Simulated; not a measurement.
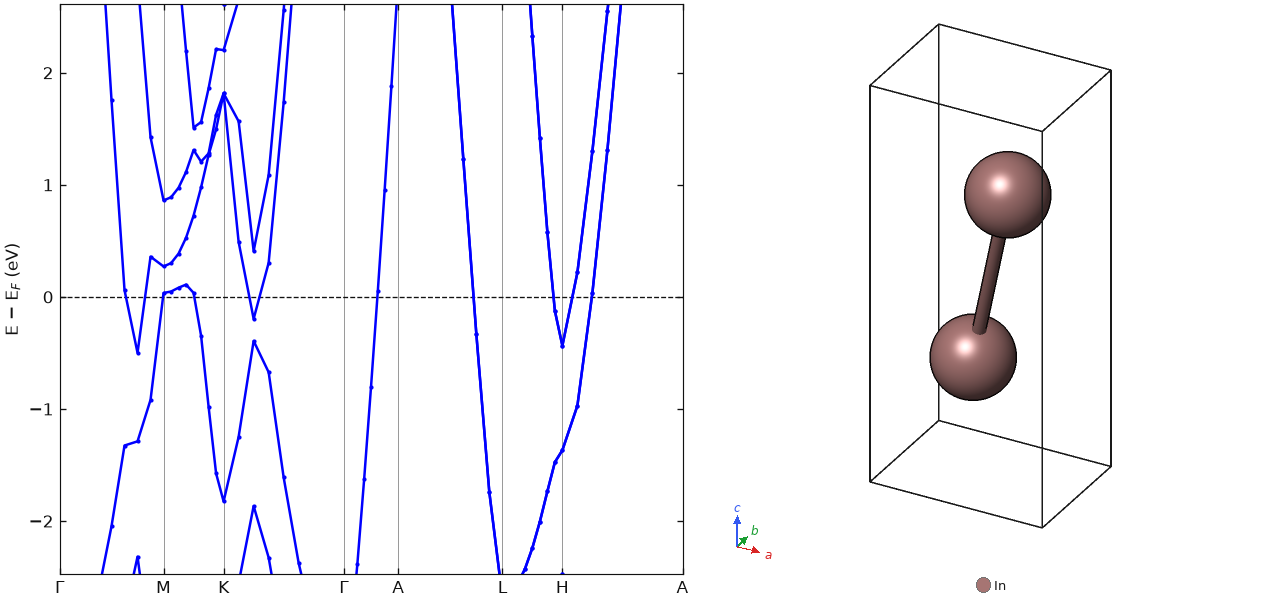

Band structure, beside the structure. Energies are counted from the Fermi level. The path runs straight from each named point to the next.

This input was run:

```yaml
crystal:
  lattice:
    - [3.335484782, 0.0, 0.0]
    - [-1.667742391, 2.8886145552, 0.0]
    - [0.0, 0.0, 5.50914292]
  atoms:
    - { symbol: In, position: [0.6666666667, 0.3333333333, 0.75] }
    - { symbol: In, position: [0.3333333333, 0.6666666667, 0.25] }
kpoints:
  mp_grid: { grid: [9, 9, 5] }
  band_path:
    path:
      - [0.0, 0.0, 0.0]
      - [0.5, 0.0, 0.0]
      - [0.3333333333, 0.3333333333, 0.0]
      - [0.0, 0.0, 0.0]
      - [0.0, 0.0, 0.5]
      - [0.5, 0.0, 0.5]
      - [0.3333333333, 0.3333333333, 0.5]
      - [0.0, 0.0, 0.5]
    npoints: 8
scf:
  occupations: { method: fermi_dirac, width: 0.05 }
hamiltonian:
  xc: pbesol
  pseudopotentials: { kind: all_electron, lapw: { basis_error: 0.001 } }
output:
  forces: true
  stress: true
  eigenvalues: true
```

System: hcp In, space group P6_3/mmc (No. 194), 2 atoms in the cell.

Method: PBEsol, all-electron LAPW, no spin polarisation, no spin-orbit coupling, 9×9×5 k mesh, Fermi-Dirac smearing of 0.05 eV.

Question: Is there a gap at the Fermi level?

Answer: A metal: bands cross the Fermi level along this path.

Spin-orbit coupling is left out, which matters for In. This isn't the form of In at room conditions, which is tetragonal. Bands are joined in order of energy, so crossings between the computed points show as kinks or gaps.

Time and hardware: the PBEsol band structure behind this (2 atoms in its input) took 27 s of wall time on one thread of Intel Xeon at 2.5 GHz (Skylake/Cascade Lake), with a peak memory of 0.31 GiB. Launch command: `dft run input.yaml --threads 1 --pin off --max-ram 3072MiB --backend cpu --events-out ev --progress --plain --runs-dir out`. The host was shared, and the program was a development build.
